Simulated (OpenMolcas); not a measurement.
# Tb³⁺ among point charges: CASSCF levels and susceptibility, part 2 of 2

Aim: the splitting of the states of Tb³⁺ in the field of 3 point charges, its lowest levels with spin-orbit coupling and its magnetic susceptibility.

OpenMolcas 26.06; ANO-RCC-VTZP, DKH2, active space 8 electrons in 7 orbitals (4f), orbitals: highest spin of each parity. Surroundings: 3 point charges of -1.5 e arranged as a planar triangle (D3h), 2.8 Å from the ion. The steps go on from the part before.

### Step 6. State interaction with spin-orbit coupling

File a.inp:

```
&RASSI
NrOfJobIphs=2 7 62
1 2 3 4 5 6 7
1 2 3 4 5 6 7 8 9 10 11 12 13 14 15 16 17 18 19 20 21 22 23 24 25 26 27
28 29 30 31 32 33 34 35 36 37 38 39 40 41 42 43 44 45 46 47 48 49 50 51
52 53 54 55 56 57 58 59 60 61 62
IphNames
JOB001
JOB002
EJob
SpinOrbit
DIPRint=1.0
SOCoupling=1000.0
Subsets=2
Property=9
'ANGMOM' 1 'ANGMOM' 2 'ANGMOM' 3 'MLTPL  1' 1 'MLTPL  1' 2 'MLTPL  1' 3
'AMFI' 1 'AMFI' 2 'AMFI' 3
SOProperty=3
'ANGMOM' 1 'ANGMOM' 2 'ANGMOM' 3
```

Standard output:

```text
SPIN-FREE ENERGIES:
  (Shifted by EMIN (a.u.) =     -11699.9425416952)

 SF State       Relative EMIN(au)   Rel lowest level(eV)    D:o, cm**(-1)      L_eff

     1             0.0000000000        0.0000000000              0.0000         3.0
     2             0.0005807521        0.0158030687            127.4603         3.0
     3             0.0005807521        0.0158030687            127.4603         3.0
     4             0.0023531392        0.0640321807            516.4544         3.0
     5             0.0023531392        0.0640321807            516.4544         3.0
     6             0.0059014749        0.1605873127           1295.2240         3.0
     7             0.0059538809        0.1620133537           1306.7258         3.0
     8             0.1182937908        3.2189380326          25962.4861         2.0
     9             0.1188230100        3.2333388190          26078.6363         2.0
    10             0.1188230100        3.2333388190          26078.6363         2.0
    11             0.1203936899        3.2760791973          26423.3607         2.0
    12             0.1203936899        3.2760791973          26423.3607         2.0
    13             0.1358789997        3.6974559445          29821.9934         8.0
    14             0.1358941652        3.6978686165          29825.3218         8.0
    15             0.1358941652        3.6978686165          29825.3218         8.0
    16             0.1359388288        3.6990839763          29835.1243         8.0
    17             0.1359388288        3.6990839763          29835.1243         8.0
    18             0.1360030686        3.7008320291          29849.2233         8.0
    19             0.1360194610        3.7012780903          29852.8211         8.0
    20             0.1361057549        3.7036262656          29871.7604         8.0
    21             0.1361057549        3.7036262656          29871.7604         8.0
    22             0.1362118396        3.7065129793          29895.0433         8.0
    23             0.1362118396        3.7065129793          29895.0433         8.0
    24             0.1363126186        3.7092553156          29917.1617         8.0
    25             0.1363126435        3.7092559931          29917.1672         8.0
    26             0.1363610216        3.7105724289          29927.7850         8.0
    27             0.1363610216        3.7105724289          29927.7850         8.0
    28             0.1363784281        3.7110460819          29931.6052         8.0
    29             0.1363784281        3.7110460819          29931.6052         8.0
    30             0.1413037483        3.8450708724          31012.5881         4.0
    31             0.1414189381        3.8482053461          31037.8693         4.0
    32             0.1414189381        3.8482053461          31037.8693         4.0
    33             0.1418011860        3.8586068421          31121.7630         4.0
    34             0.1418011860        3.8586068421          31121.7630         4.0
    35             0.1425369005        3.8786266548          31283.2337         4.0
    36             0.1425478420        3.8789243871          31285.6351         4.0
    37             0.1438095867        3.9132582102          31562.5560         4.0
    38             0.1438095867        3.9132582102          31562.5560         4.0
    39             0.1638292916        4.4580221316          35956.3734         5.0
    40             0.1638292916        4.4580221316          35956.3734         5.0
Eigenvalues of complex Hamiltonian:
   -----------------------------------
  (Shifted by EMIN (a.u.) =     -11699.9425416952)

 SO State       Relative EMIN(au)   Rel lowest level(eV)    D:o, cm**(-1)     J-value

     1            -0.0163588275        0.0000000000              0.0000         6.0
     2            -0.0162466982        0.0030511960             24.6096         5.9
     3            -0.0162466982        0.0030511951             24.6095         5.9
     4            -0.0159019301        0.0124328133            100.2774         5.7
     5            -0.0159019301        0.0124328135            100.2774         5.7
     6            -0.0152974420        0.0288817731            232.9472         5.2
     7            -0.0152953746        0.0289380286            233.4009         5.2
     8            -0.0143706670        0.0541006035            436.3508         4.6
     9            -0.0143706670        0.0541006035            436.3508         4.6
    10            -0.0130000400        0.0913972639            737.1686         3.6
    11            -0.0130000400        0.0913972639            737.1686         3.6
    12            -0.0108701108        0.1493555917           1204.6341         2.0
    13            -0.0108701100        0.1493556144           1204.6343         2.0
    14            -0.0064940570        0.2684340807           2165.0669         5.0
    15            -0.0064165160        0.2705440796           2182.0852         4.9
    16            -0.0064165160        0.2705440807           2182.0852         4.9
    17            -0.0061694942        0.2772658850           2236.3002         4.6
    18            -0.0061694942        0.2772658849           2236.3002         4.6
    19            -0.0057037502        0.2899394244           2338.5192         4.0
    20            -0.0056953605        0.2901677192           2340.3605         4.0
    21            -0.0048655097        0.3127491118           2522.4917         3.2
    22            -0.0048655097        0.3127491118           2522.4917         3.2
    23            -0.0033070837        0.3551560426           2864.5267         1.9
    24            -0.0033070837        0.3551560426           2864.5267         1.9
    25             0.0004601871        0.4576687028           3691.3470         4.0
    26             0.0004967351        0.4586632261           3699.3684         3.8
    27             0.0004967351        0.4586632265           3699.3684         3.8
    28             0.0006146886        0.4618729034           3725.2562         3.5
    29             0.0006146886        0.4618729038           3725.2562         3.5
    30             0.0008624293        0.4686142713           3779.6290         2.8
    31             0.0008785249        0.4690522546           3783.1616         2.8
    32             0.0019424166        0.4980022230           4016.6588         1.8
    33             0.0019424166        0.4980022230           4016.6588         1.8
    34             0.0056388851        0.5985882562           4827.9399         2.2
    35             0.0056388851        0.5985882558           4827.9399         2.2
    36             0.0059190712        0.6062125086           4889.4336         2.8
    37             0.0059190712        0.6062125080           4889.4336         2.8
    38             0.0060313783        0.6092685399           4914.0822         2.9
    39             0.0062032949        0.6139466297           4951.8135         1.7
    40             0.0062290405        0.6146472009           4957.4640         1.7
    41             0.0097339784        0.7100214209           5726.7090         1.5
Weights of the five most important spin-orbit-free states for each spin-orbit state.

 SO State  Total energy (au)           Spin-free states, spin, and weights
 -------------------------------------------------------------------------------------------------------
    1        -0.016359       1 3.0  0.4460    2 3.0  0.2323    3 3.0  0.2323    4 3.0  0.0296    5 3.0  0.0296
    2        -0.016247       3 3.0  0.4164    1 3.0  0.4042    2 3.0  0.0588    4 3.0  0.0440    5 3.0  0.0440
    3        -0.016247       2 3.0  0.4164    1 3.0  0.4042    3 3.0  0.0588    5 3.0  0.0440    4 3.0  0.0440
    4        -0.015902       1 3.0  0.2888    3 3.0  0.2467    2 3.0  0.2466    4 3.0  0.1757   33 2.0  0.0084
    5        -0.015902       1 3.0  0.2888    2 3.0  0.2467    3 3.0  0.2466    5 3.0  0.1757   34 2.0  0.0084
    6        -0.015297       3 3.0  0.2375    2 3.0  0.2375    4 3.0  0.1617    5 3.0  0.1617    1 3.0  0.1322
    7        -0.015295       3 3.0  0.2376    2 3.0  0.2376    5 3.0  0.1617    4 3.0  0.1617    1 3.0  0.1323
    8        -0.014371       5 3.0  0.2592    4 3.0  0.2592    3 3.0  0.1707    2 3.0  0.1707    6 3.0  0.0558
    9        -0.014371       4 3.0  0.2592    5 3.0  0.2592    2 3.0  0.1707    3 3.0  0.1707    6 3.0  0.0558
   10        -0.013000       4 3.0  0.3326    5 3.0  0.3326    6 3.0  0.1533    7 3.0  0.1526   36 2.0  0.0114
   11        -0.013000       5 3.0  0.3326    4 3.0  0.3326    6 3.0  0.1533    7 3.0  0.1526   36 2.0  0.0114
   12        -0.010870       6 3.0  0.4865    7 3.0  0.4843   38 2.0  0.0145   37 2.0  0.0145   48 2.0  0.0000
```

These steps took 55 s in all on 1 thread, shared host.

Spin-free states, with their symmetry labels:

| state | degeneracy | E (cm-1) | free-ion L (%) |
| --- | --- | --- | --- |
| 7A2 | 1 | 0 | F (100) |
| 7E | 2 | 127 | F (100) |
| 7E | 2 | 516 | F (100) |
| 7A2 | 1 | 1295 | F (100) |
| 7A1 | 1 | 1307 | F (100) |
| 5A1 | 1 | 25962 | D (100) |
| 5E | 2 | 26079 | D (100) |
| 5E | 2 | 26423 | D (100) |
| 5A1 | 1 | 29822 | L (100) |
| 5E | 2 | 29825 | L (100) |
| 5E | 2 | 29835 | L (100) |
| 5A2 | 1 | 29849 | L (100) |
| 5A1 | 1 | 29853 | L (100) |
| 5E | 2 | 29872 | L (100) |
| 5E | 2 | 29895 | L (100) |
| quintet | 2 | 29917 | L (100) |
| 5E | 2 | 29928 | L (100) |
| 5E | 2 | 29932 | L (100) |
| 5A1 | 1 | 31013 | G (100) |
| 5E | 2 | 31038 | G (100) |
| 5E | 2 | 31122 | G (100) |
| 5A2 | 1 | 31283 | G (100) |
| 5A1 | 1 | 31286 | G (100) |
| 5E | 2 | 31563 | G (100) |

With spin-orbit coupling:

```
E (cm-1)  Degeneracy  Label  2S+1     J  abs mJ (%)                g
     0.0           1     A1     7  6.00     0 (100)                 
    24.6           2      E     7  5.99     1 (100)   0.00 0.00 3.17
   100.3           2      E     7  5.99     2 (100)   0.00 0.00 6.31
   232.9           1     A1     7  5.98     3 (100)                 
   233.4           1     A2     7  5.98     3 (100)                 
   436.4           2      E     7  5.97     4 (100)  0.00 0.00 12.44
   737.2           2      E     7  5.97     5 (100)  0.00 0.00 15.33
    1205           2            7  6.00     6 (100)  0.00 0.00 17.96
    2165           1     A2     7  4.99     0 (100)                 
    2182           2      E     7  4.98     1 (100)   0.00 0.00 3.27
    2236           2      E     7  4.97     2 (100)   0.00 0.00 6.50
    2339           1     A1     7  4.95     3 (100)                 
    2340           1     A2     7  4.95     3 (100)                 
    2522           2      E     7  4.94     4 (100)  0.00 0.00 12.41
    2865           2      E     7  5.04     5 (100)  0.00 0.00 14.60
    3691           1     A1     7  3.97     0 (100)                 
    3699           2      E     7  3.96     1 (100)   0.00 0.00 3.36
    3725           2      E     7  3.95     2 (100)   0.00 0.00 6.58
    3780           1     A1     7  3.93     3 (100)                 
    3783           1     A2     7  3.93     3 (100)                 
    4017           2      E     7  4.11     4 (100)  0.00 0.00 11.07
    4828           2      E     7  2.87     2 (100)   0.00 0.00 6.92
    4889           2      E     7  2.93     1 (100)   0.00 0.00 3.27
    4914           1     A2     7  2.94     0 (100)
```

The table of states holds 24 of 43 computed; the rest, higher up, is left out. Labels of spin-orbit levels are those of the rotation subgroup (D3 for D3h). Principal g values are given for doublets only; a zero marks a field direction without first-order Zeeman splitting.

Powder χT (cm³ K/mol): 1.34 at 2 K, 3.33 at 5 K, 6.20 at 10 K, 8.86 at 20 K, 10.57 at 50 K, 11.19 at 100 K, 11.41 at 150 K, 11.52 at 200 K, 11.58 at 250 K, 11.63 at 300 K.

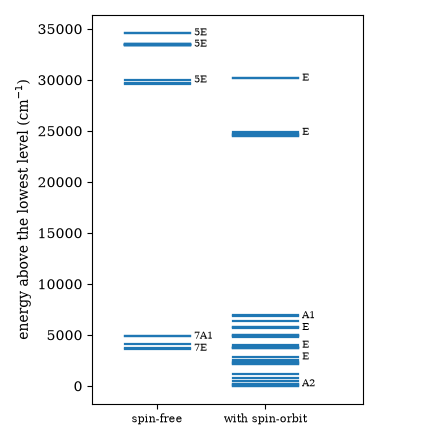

The states in the field without (left) and with (right) spin-orbit coupling.

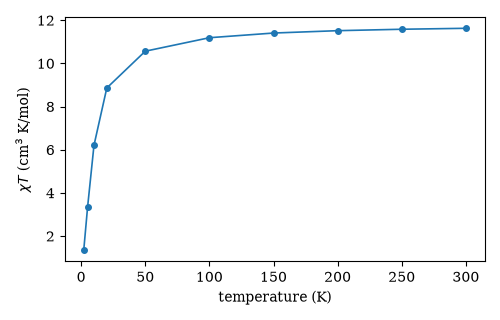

χT against temperature.

Stevens parameters of the J = 6 multiplet, 1205 cm⁻¹ wide (cm⁻¹): B20 = 1.099e+01, B40 = 9.208e-03, B60 = 2.213e-05, B66 = -8.286e-06.

### Step 7. Summary of results

The summary covers parts 1 to 2.

```
                                            quantity                            value
                                              method                           CASSCF
                              spin-free ground state  7A2, 1-fold in its orbital part
first state of the same spin within the active space                   7E at 127 cm⁻¹
                                        lowest level                        1-fold A1
                                          next level                        24.6 cm⁻¹
                                         χT at 300 K                  11.63 cm³ K/mol
                           effective moment at 300 K                          9.64 μB
```

The spin-free ground state (7A2) comes to 100 % from free-ion F terms and keeps the highest spin of the shell. The quintets, triplets rest on orbitals optimised for another spin in at least one step, which raises them against the optimised states. Not all states of the active space went into the spin-orbit step. High states of lower spin are left out of the spin-orbit mixing, and CASSCF puts spin-flip levels too high. This is an electrostatic model: the charges have no orbitals.
